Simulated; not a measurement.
# BeSe+ (quartet): the correlation ladder at distance Se1–Be2 = 2.340 Å, cc-pVDZ

How much of the correlation energy of BeSe+ (quartet) does each wave-function method recover here?

Program: an electronic-structure code, Gaussian basis. Level of theory: cc-pVDZ, core rule «outside noble gas», up to 15 orbitals frozen. These are calculated values, not measurements.

The runs, in order: UHF; CCSD(T) on ROHF; CCSD(T) on UHF; BCCD(T) on ROHF; CISD as a restricted active space (open shells left free, so some higher excitations enter); CCSDT(Q) on ROHF; CCSDT(Q) on UHF; CASSCF and MRCISD+Q, 5 electrons in 5 orbitals; CASSCF and NEVPT2, 5 electrons in 5 orbitals; Full CI.

40 further runs of the same task are left out: 18 for a known fault of the program, 17 that didn't finish, 5 set aside as unsound or not needed. Runs told in other sessions of the task aren't counted.

## Step 1: The system

The geometry derives from a PBE0/def2-TZVP stationary point (not a proven minimum). One bond is set to the value named and the two fragments are kept rigid. No spin-orbit coupling is included. The filled d shell of Se may be among the frozen orbitals whatever the setting's name suggests.

2 atoms, charge 1, spin multiplicity 4.

Atoms are counted from 1 here; the program's logs count them from 0.

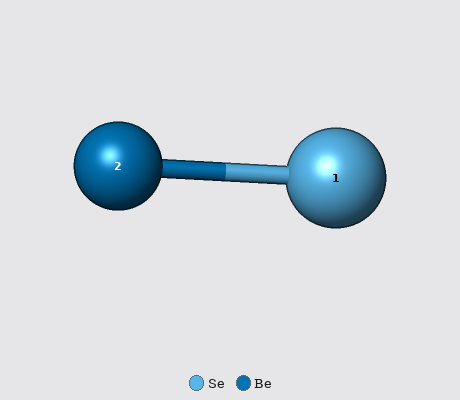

The geometry (colours as in the key); atoms are numbered from 1 in the order of the file.

In the tables R marks a restricted open-shell determinant and U an unrestricted one; 'pair' is the active space of 5 electrons in 5 orbitals; energies count from the table's Hartree-Fock row.

## Step 2: UHF

in.yaml reads:

```yaml
crystal:
  periodic: [false, false, false]
  atoms:
    - {symbol: Se, position_ang: [0.000000, 0.000000, 0.000000]}
    - {symbol: Be, position_ang: [0.000000, 0.000000, 2.339800]}
basis:
  gaussian: {orbitals: cc-pVDZ}
total_charge: 1
magnetization: {spin_polarized: true, initial_magnetization: 3}
hamiltonian: {xc: hf}
output: {orbitals: {seedname: orbitals}}
```

Run with:

```bash
dft run in.yaml --threads 1 --pin off --events-out ev --progress --plain --max-ram 2393MiB
```

Output:

```text
Functional definition: HF
  name "HF"
  cite "Fock, Z. Phys. 61, 126 (1930) doi:10.1007/BF01340294"
  parent pbe
  exchange = exact_x
  correlation = 0
459 factors; integrals over basis functions are off by at most 9.0e-4 eV
mean field evaluation 1: about -65691.1053 eV, gradient 6.9e0 eV
mean field evaluation 2: about -65691.1249 eV, gradient 7.0e0 eV
mean field evaluation 4: about -65691.8863 eV, gradient 1.6e0 eV
mean field evaluation 8: about -65691.9842 eV, gradient 1.9e-1 eV
mean field -65691.98561209 eV, -2414.1359436174 hartree, gradient 4.1e-5 eV, S^2 3.766040; 0 other end points of the search recorded, 0 dependent functions left out
reference -65691.98561209 eV, -2414.1359436174 hartree; 20, 17 occupied and 21, 24 virtual orbitals, 459 factors
Total energy: -65691.98561209 eV, -2414.1359436174 hartree
```

Run time: 0.45 s. Hardware: 1 thread of AMD EPYC 7B13, shared host.

From the report: ⟨S²⟩ of the determinant 3.766 (pure quartet: 3.75).

## Step 3: CCSD(T) on ROHF

in.yaml reads:

```yaml
crystal:
  periodic: [false, false, false]
  atoms:
    - {symbol: Se, position_ang: [0.000000, 0.000000, 0.000000]}
    - {symbol: Be, position_ang: [0.000000, 0.000000, 2.339800]}
basis:
  gaussian: {orbitals: cc-pVDZ}
total_charge: 1
magnetization: {spin_polarized: false, initial_magnetization: 3}
correlation: {method: ccsd_t, electrons: outside_noble_gas}
```

Same command.

Output:

```text
Functional definition: HF
  name "HF"
  cite "Fock, Z. Phys. 61, 126 (1930) doi:10.1007/BF01340294"
  parent pbe
  exchange = exact_x
  correlation = 0
459 factors; integrals over basis functions are off by at most 9.0e-4 eV
mean field evaluation 1: about -65691.1345 eV, gradient 6.9e0 eV
mean field evaluation 2: about -65691.1531 eV, gradient 6.9e0 eV
mean field evaluation 4: about -65691.7930 eV, gradient 1.2e0 eV
mean field evaluation 8: about -65691.8400 eV, gradient 3.6e-1 eV
mean field evaluation 16: about -65691.1345 eV, gradient 6.9e0 eV
mean field evaluation 32: about -65690.0043 eV, gradient 4.9e-2 eV
mean field evaluation 64: about -65688.8834 eV, gradient 2.7e-1 eV
mean field -65691.84114360 eV, -2414.1306344981 hartree, gradient 2.3e-6 eV, S^2 3.750000; 2 other end points of the search recorded, 0 dependent functions left out
mean field evaluation 96: about -65691.9856 eV, gradient 7.5e-5 eV
determinant -65691.84114360 eV, -2414.1306344981 hartree, with singles and doubles -65694.68855854 eV, -2414.2352750672 hartree
determinant -65690.00436352 eV, -2414.0631340751 hartree, with singles and doubles -65692.75879681 eV, -2414.1643576317 hartree
determinant -65688.88336497 eV, -2414.0219381382 hartree, with singles and doubles -65691.88827031 eV, -2414.1323663726 hartree
15 core orbitals not correlated: weight in the atoms' cores, before any rotation towards them, 1.000 or more for the frozen orbitals, at most 0.000 for the correlated occupied ones
reference -65691.84114360 eV, -2414.1306344981 hartree; 5, 2 occupied and 21, 24 virtual orbitals, 459 factors
second order -2.23291388 eV of doubles, -0.08161805 eV of singles
cycle   1  -2.84758468 eV  change   -1.7e-4 eV  update   5.7e-4
cycle   2  -2.84772717 eV  change   -1.4e-4 eV  update   3.6e-4
cycle   3  -2.84775634 eV  change   -2.9e-5 eV  update   1.3e-4
cycle   4  -2.84776739 eV  change   -1.1e-5 eV  update   6.7e-5
cycle   5  -2.84784141 eV  change   -7.4e-5 eV  update   2.3e-5
cycle   6  -2.84785553 eV  change   -1.4e-5 eV  update   5.0e-6
cycle   7  -2.84785589 eV  change   -3.6e-7 eV  update   1.8e-6
perturbative correction -0.06320778 eV, -0.0023228431 hartree
Total energy: -65694.75220727 eV, -2414.2376141147 hartree
```

Run time: 1.4 s. Hardware: 1 thread of AMD EPYC 7B13, shared host.

From the report: correlation -2.9111 eV; T1 0.026; largest double amplitude 0.04.

## Step 4: CCSD(T) on UHF

Changes to in.yaml since step 3:

```diff
@@ -8,3 +8,3 @@
 total_charge: 1
-magnetization: {spin_polarized: false, initial_magnetization: 3}
+magnetization: {spin_polarized: true, initial_magnetization: 3}
 correlation: {method: ccsd_t, electrons: outside_noble_gas}
```

Same command.

Output:

```text
Functional definition: HF
  name "HF"
  cite "Fock, Z. Phys. 61, 126 (1930) doi:10.1007/BF01340294"
  parent pbe
  exchange = exact_x
  correlation = 0
459 factors; integrals over basis functions are off by at most 9.0e-4 eV
mean field evaluation 1: about -65691.1053 eV, gradient 6.9e0 eV
mean field evaluation 2: about -65691.1249 eV, gradient 7.0e0 eV
mean field evaluation 4: about -65691.8863 eV, gradient 1.6e0 eV
mean field evaluation 8: about -65691.9842 eV, gradient 1.9e-1 eV
mean field evaluation 16: about -65691.1053 eV, gradient 6.9e0 eV
mean field evaluation 32: about -65690.1124 eV, gradient 4.2e-2 eV
mean field evaluation 64: about -65689.0521 eV, gradient 4.4e-3 eV
mean field evaluation 96: about -65688.9092 eV, gradient 4.0e-1 eV
mean field -65691.98561209 eV, -2414.1359436174 hartree, gradient 2.1e-6 eV, S^2 3.766040; 2 other end points of the search recorded, 0 dependent functions left out
determinant -65691.98561209 eV, -2414.1359436174 hartree, with singles and doubles -65694.70234944 eV, -2414.2357818732 hartree
determinant -65690.11242725 eV, -2414.0671053441 hartree, with singles and doubles -65692.76790407 eV, -2414.1646923170 hartree
determinant -65689.05210827 eV, -2414.0281393402 hartree, with singles and doubles -65691.89278529 eV, -2414.1325322951 hartree
15 core orbitals not correlated: weight in the atoms' cores, before any rotation towards them, 1.000 or more for the frozen orbitals, at most 0.000 for the correlated occupied ones
reference -65691.98561209 eV, -2414.1359436174 hartree; 5, 2 occupied and 21, 24 virtual orbitals, 459 factors
second order -2.17052085 eV of doubles, -0.00000000 eV of singles
cycle   1  -2.71685367 eV  change   -1.2e-4 eV  update   5.2e-4
cycle   2  -2.71694806 eV  change   -9.4e-5 eV  update   3.3e-4
cycle   3  -2.71697484 eV  change   -2.7e-5 eV  update   1.3e-4
cycle   4  -2.71699312 eV  change   -1.8e-5 eV  update   6.7e-5
cycle   5  -2.71705774 eV  change   -6.5e-5 eV  update   2.0e-5
cycle   6  -2.71707127 eV  change   -1.4e-5 eV  update   4.6e-6
cycle   7  -2.71707228 eV  change   -1.0e-6 eV  update   1.8e-6
perturbative correction -0.05907629 eV, -0.0021710137 hartree
Total energy: -65694.76176067 eV, -2414.2379651956 hartree
```

Wall time 1.6 s (1 thread of AMD EPYC 7B13, shared host).

From the report: ⟨S²⟩ of the determinant 3.766 (pure quartet: 3.75); correlation -2.7761 eV; T1 0.018; largest double amplitude 0.04.

## Step 5: BCCD(T) on ROHF

Changes to in.yaml since step 4:

```diff
@@ -8,3 +8,3 @@
 total_charge: 1
-magnetization: {spin_polarized: true, initial_magnetization: 3}
-correlation: {method: ccsd_t, electrons: outside_noble_gas}
+magnetization: {spin_polarized: false, initial_magnetization: 3}
+correlation: {method: bccd_t, electrons: outside_noble_gas}
```

Same command.

Output:

```text
Functional definition: HF
  name "HF"
  cite "Fock, Z. Phys. 61, 126 (1930) doi:10.1007/BF01340294"
  parent pbe
  exchange = exact_x
  correlation = 0
459 factors; integrals over basis functions are off by at most 9.0e-4 eV
mean field evaluation 1: about -65691.1345 eV, gradient 6.9e0 eV
mean field evaluation 2: about -65691.1531 eV, gradient 6.9e0 eV
mean field evaluation 4: about -65691.7930 eV, gradient 1.2e0 eV
mean field evaluation 8: about -65691.8400 eV, gradient 3.6e-1 eV
mean field evaluation 16: about -65691.1345 eV, gradient 6.9e0 eV
mean field evaluation 32: about -65690.0043 eV, gradient 4.9e-2 eV
mean field evaluation 64: about -65688.8834 eV, gradient 2.7e-1 eV
mean field -65691.84114360 eV, -2414.1306344981 hartree, gradient 2.3e-6 eV, S^2 3.750000; 2 other end points of the search recorded, 0 dependent functions left out
mean field evaluation 96: about -65691.9856 eV, gradient 7.5e-5 eV
determinant -65691.84114360 eV, -2414.1306344981 hartree, with singles and doubles -65694.68855854 eV, -2414.2352750672 hartree
determinant -65690.00436352 eV, -2414.0631340751 hartree, with singles and doubles -65692.75879681 eV, -2414.1643576317 hartree
determinant -65688.88336497 eV, -2414.0219381382 hartree, with singles and doubles -65691.88827031 eV, -2414.1323663726 hartree
15 core orbitals not correlated: weight in the atoms' cores, before any rotation towards them, 1.000 or more for the frozen orbitals, at most 0.000 for the correlated occupied ones
reference -65691.84114360 eV, -2414.1306344981 hartree; 5, 2 occupied and 21, 24 virtual orbitals, 459 factors
second order -2.23291388 eV of doubles, -0.08161805 eV of singles
cycle   1  -2.85166500 eV  change   -4.3e-3 eV  update   4.9e-3
cycle   2  -2.85048398 eV  change    1.2e-3 eV  update   1.9e-3
cycle   3  -2.85035087 eV  change    1.3e-4 eV  update   1.1e-3
cycle   4  -2.85050023 eV  change   -1.5e-4 eV  update   3.9e-4
cycle   5  -2.85069482 eV  change   -1.9e-4 eV  update   1.6e-4
cycle   6  -2.85074649 eV  change   -5.2e-5 eV  update   6.1e-5
cycle   7  -2.85076784 eV  change   -2.1e-5 eV  update   2.1e-5
cycle   8  -2.85077126 eV  change   -3.4e-6 eV  update   8.2e-6
perturbative correction -0.06065202 eV, -0.0022289205 hartree
Total energy: -65694.75256687 eV, -2414.2376273299 hartree
```

It took 1.8 s on 1 thread of AMD EPYC 7B13, shared host.

From the report: correlation -2.9114 eV; largest double amplitude 0.04.

## Step 6: CISD as a restricted active space (open shells left free, so some higher excitations enter)

Changes to in.yaml since step 5:

```diff
@@ -9,2 +9,2 @@
 magnetization: {spin_polarized: false, initial_magnetization: 3}
-correlation: {method: bccd_t, electrons: outside_noble_gas}
+correlation: {active_space: {ras: {orbitals: [2, 3, 21], electrons: 7, max_holes: 2, max_particles: 2}, fixed_orbitals: true}}
```

The command is unchanged.

Output:

```text
Functional definition: HF
  name "HF"
  cite "Fock, Z. Phys. 61, 126 (1930) doi:10.1007/BF01340294"
  parent pbe
  exchange = exact_x
  correlation = 0
459 factors; integrals over basis functions are off by at most 9.0e-4 eV
mean field evaluation 1: about -65691.1345 eV, gradient 6.9e0 eV
mean field evaluation 2: about -65691.1531 eV, gradient 6.9e0 eV
mean field evaluation 4: about -65691.7930 eV, gradient 1.2e0 eV
mean field evaluation 8: about -65691.8400 eV, gradient 3.6e-1 eV
mean field evaluation 16: about -65691.8411 eV, gradient 2.3e-6 eV
mean field -65691.84114360 eV, -2414.1306344981 hartree, gradient 2.3e-6 eV, S^2 3.750000; 0 other end points of the search recorded, 0 dependent functions left out
reference -65691.84114360 eV, -2414.1306344981 hartree; 20, 17 occupied and 21, 24 virtual orbitals, 459 factors
state -65694.60989822 eV, -2414.2323843538 hartree
Total energy: -65694.60989822 eV, -2414.2323843538 hartree
```

Run time: 1.2 s. Hardware: 1 thread of AMD EPYC 7B13, shared host.

From the report: 6,478 determinants.

## Step 7: CCSDT(Q) on ROHF

Changes to in.yaml since step 6:

```diff
@@ -9,2 +9,2 @@
 magnetization: {spin_polarized: false, initial_magnetization: 3}
-correlation: {active_space: {ras: {orbitals: [2, 3, 21], electrons: 7, max_holes: 2, max_particles: 2}, fixed_orbitals: true}}
+correlation: {method: ccsdt_q, electrons: outside_noble_gas}
```

The command is unchanged.

Output:

```text
Functional definition: HF
  name "HF"
  cite "Fock, Z. Phys. 61, 126 (1930) doi:10.1007/BF01340294"
  parent pbe
  exchange = exact_x
  correlation = 0
769 factors; integrals over basis functions are off by at most 1.7e-7 eV
mean field evaluation 1: about -65691.1326 eV, gradient 6.9e0 eV
mean field evaluation 2: about -65691.1529 eV, gradient 6.9e0 eV
mean field evaluation 4: about -65691.7919 eV, gradient 1.2e0 eV
mean field evaluation 8: about -65691.8400 eV, gradient 3.6e-1 eV
mean field evaluation 16: about -65691.1326 eV, gradient 6.9e0 eV
mean field evaluation 32: about -65690.0044 eV, gradient 1.8e-2 eV
mean field evaluation 64: about -65690.0044 eV, gradient 1.0e-2 eV
mean field evaluation 96: about -65688.7048 eV, gradient 5.5e-1 eV
mean field -65691.84118037 eV, -2414.1306358494 hartree, gradient 2.2e-6 eV, S^2 3.750000; 2 other end points of the search recorded, 0 dependent functions left out
determinant -65691.84118037 eV, -2414.1306358494 hartree, with singles and doubles -65694.68860213 eV, -2414.2352766692 hartree
determinant -65690.00439840 eV, -2414.0631353569 hartree, with singles and doubles -65692.75883288 eV, -2414.1643589572 hartree
determinant -65688.88344071 eV, -2414.0219409216 hartree, with singles and doubles -65691.88819781 eV, -2414.1323637083 hartree
15 core orbitals not correlated: weight in the atoms' cores, before any rotation towards them, 1.000 or more for the frozen orbitals, at most 0.000 for the correlated occupied ones
reference -65691.84118037 eV, -2414.1306358494 hartree; 5, 2 occupied and 21, 24 virtual orbitals, 769 factors
second order -2.23292132 eV of doubles, -0.08161776 eV of singles
cycle   1  -2.69442032 eV  change   -3.8e-1 eV  update   5.4e-2
cycle   2  -2.88593083 eV  change   -1.9e-1 eV  update   2.7e-2
cycle   3  -2.91840214 eV  change   -3.2e-2 eV  update   1.4e-2
cycle   4  -2.92552637 eV  change   -7.1e-3 eV  update   8.0e-3
cycle   5  -2.92604032 eV  change   -5.1e-4 eV  update   3.4e-3
cycle   6  -2.92654971 eV  change   -5.1e-4 eV  update   1.7e-3
cycle   7  -2.92737895 eV  change   -8.3e-4 eV  update   8.2e-4
cycle   8  -2.92755538 eV  change   -1.8e-4 eV  update   3.6e-4
cycle   9  -2.92746834 eV  change    8.7e-5 eV  update   1.8e-4
cycle  10  -2.92745429 eV  change    1.4e-5 eV  update   8.8e-5
cycle  11  -2.92748646 eV  change   -3.2e-5 eV  update   4.2e-5
cycle  12  -2.92749504 eV  change   -8.6e-6 eV  update   2.0e-5
cycle  13  -2.92748601 eV  change    9.0e-6 eV  update   6.7e-6
cycle  14  -2.92748026 eV  change    5.8e-6 eV  update   3.1e-6
cycle  15  -2.92747787 eV  change    2.4e-6 eV  update   1.5e-6
cycle  16  -2.92747741 eV  change    4.6e-7 eV  update   7.3e-7
perturbative correction -0.00403075 eV, -0.0001481272 hartree
Total energy: -65694.77268853 eV, -2414.2383667870 hartree
```

Run time: 4.5 s. Hardware: 1 thread of AMD EPYC 7B13, shared host.

From the report: correlation -2.9315 eV; T1 0.028; largest double amplitude 0.05.

(Continued in part 2 of 2.)
